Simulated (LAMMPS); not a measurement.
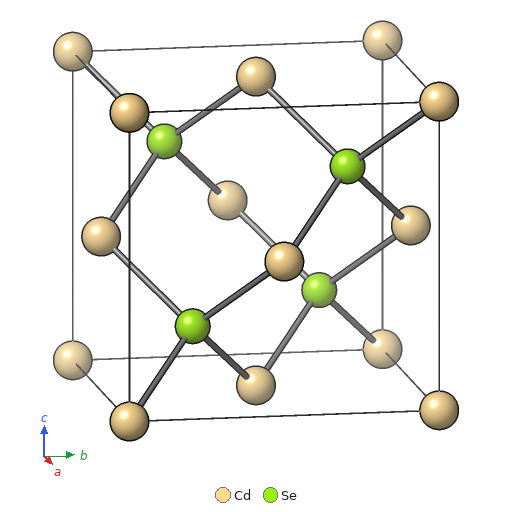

System: CdSe, space group F-43m (No. 216). The picture shows the conventional cell.

Input of the run:
```
units metal
atom_style atomic
boundary p p p
atom_modify map array
read_data data.CdSe
pair_style sw
pair_coeff * * CdTeZnSeHgS0.sw Cd Se
neighbor 2.0 bin
neigh_modify every 1 delay 0 check yes one 10000 page 200000
thermo_style custom step temp pe ke etotal press pxx pyy pzz pyz pxz pxy lx ly lz xy xz yz fmax
thermo_modify norm no format float %.10g
thermo 1
dump d all custom 1 dump.txt id type xsu ysu zsu fx fy fz
dump_modify d sort id format float %.9g
run 0
undump d
thermo 0
thermo_style custom step pe press vol pxx pyy pzz pyz pxz pxy fmax
thermo_modify norm no format float %.10g
change_box all x scale 0.979586108716 y scale 0.979586108716 z scale 0.979586108716 xy final $(xy*0.979586108716) xz final $(xz*0.979586108716) yz final $(yz*0.979586108716) remap units box
run 0
print "eos $(vol/atoms:%.8f) $(pe/atoms:%.9f) $(press:%.4f)"
change_box all x scale 1.007042485551 y scale 1.007042485551 z scale 1.007042485551 xy final $(xy*1.007042485551) xz final $(xz*1.007042485551) yz final $(yz*1.007042485551) remap units box
run 0
print "eos $(vol/atoms:%.8f) $(pe/atoms:%.9f) $(press:%.4f)"
change_box all x scale 1.006896769663 y scale 1.006896769663 z scale 1.006896769663 xy final $(xy*1.006896769663) xz final $(xz*1.006896769663) yz final $(yz*1.006896769663) remap units box
run 0
print "eos $(vol/atoms:%.8f) $(pe/atoms:%.9f) $(press:%.4f)"
change_box all x scale 1.006756961724 y scale 1.006756961724 z scale 1.006756961724 xy final $(xy*1.006756961724) xz final $(xz*1.006756961724) yz final $(yz*1.006756961724) remap units box
run 0
print "eos $(vol/atoms:%.8f) $(pe/atoms:%.9f) $(press:%.4f)"
change_box all x scale 1.006622709560 y scale 1.006622709560 z scale 1.006622709560 xy final $(xy*1.006622709560) xz final $(xz*1.006622709560) yz final $(yz*1.006622709560) remap units box
run 0
print "eos $(vol/atoms:%.8f) $(pe/atoms:%.9f) $(press:%.4f)"
change_box all x scale 1.006493688448 y scale 1.006493688448 z scale 1.006493688448 xy final $(xy*1.006493688448) xz final $(xz*1.006493688448) yz final $(yz*1.006493688448) remap units box
run 0
print "eos $(vol/atoms:%.8f) $(pe/atoms:%.9f) $(press:%.4f)"
change_box all x scale 1.006369598483 y scale 1.006369598483 z scale 1.006369598483 xy final $(xy*1.006369598483) xz final $(xz*1.006369598483) yz final $(yz*1.006369598483) remap units box
run 0
print "eos $(vol/atoms:%.8f) $(pe/atoms:%.9f) $(press:%.4f)"
```

Launched with:
```bash
lmp -in in.lammps -log none -nocite
```

Method: interatomic potential or force field; energies at scaled volumes of the given cell, shape and fractions fixed unless a setting frees them, counted from the fit's minimum, third-order Birch-Murnaghan fit (LAMMPS 22 Jul 2025 update 4).

method Stillinger-Weber; potentials CdTeZnSeHgS0.sw.

Describe the result: the energy and pressure against volume. The volume takes the values 27.21, 27.78, 28.36, 28.94, 29.52, 30.10, 30.68 Å³/atom.

A third-order Birch–Murnaghan fit gives V0 = 27.68 Å³/atom, B0 = 53.5 GPa. The energy is 1.39 meV/atom at volume 27.21 Å³/atom and 47.38 meV/atom at 30.68 Å³/atom; the lowest computed point is at volume 27.78 Å³/atom (0.06 meV/atom). The pressure falls from 0.95 GPa at volume 27.21 Å³/atom to −4.74 GPa at 30.68 Å³/atom, and changes sign near 27.68 Å³/atom.

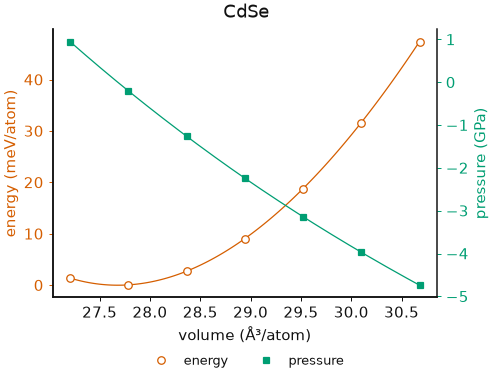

The LAMMPS run behind this took 0.1 s of wall time on one thread of Arm Neoverse V1. The host was shared with other jobs.
